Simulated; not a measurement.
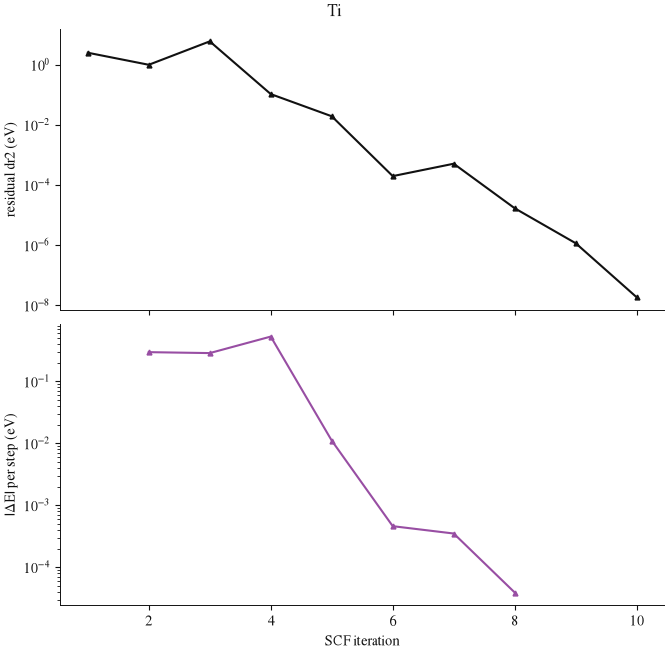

The plot shows the SCF iterations of a calculation: density residual dr2, step-to-step change of the Harris–Foulkes energy. Energy differences below 3 × 10⁻⁶ eV aren't drawn.

Ti (3 atoms in the cell), run with an electronic-structure code.

```
crystal:
  lattice:
    - [4.5546524779, 0.0, 0.0]
    - [-2.2773262389, 3.9444447512, 0.0]
    - [0.0, 0.0, 2.8137745807]
  atoms:
    - { symbol: Ti, position: [0.0, 0.0, 0.0] }
    - { symbol: Ti, position: [0.3333333333, 0.6666666667, 0.5] }
    - { symbol: Ti, position: [0.6666666667, 0.3333333333, 0.5] }
basis:
  ecutwfc: 420
kpoints:
  mp_grid: { grid: [6, 6, 7] }
hamiltonian:
  xc: r2scan
  pseudopotentials: { kind: paw_fr }
scf:
  occupations: { method: fermi_dirac, width: 0.15 }
output:
  forces: true
  eigenvalues: true
  stress: true
magnetization:
  noncollinear: true
  spin_orbit: true
```

Launched with:
```bash
dft run input.yaml --threads 1 --pin off --max-ram 3072MiB --backend cpu --events-out ev --progress --plain --runs-dir out
```

Did the calculation converge?

Answer. The run converged; it took 10 iterations. The residual falls unevenly and jumps up by a factor of two or more twice on the way down.

What is the residual at the start and at the end?

Answer. It starts near 3 and ends near 2 × 10⁻⁸ eV.

Is anything amiss with this input?

Answer. The cutoff lies under the one recommended for these potentials, so the energies aren't converged.

Run time: the run behind this (3 atoms in its input) took 18 s on one thread of Intel Xeon Platinum 8488C (Sapphire Rapids), with a peak memory of 0.6 GiB. The host was shared, so the time is rough. The program was a development build.
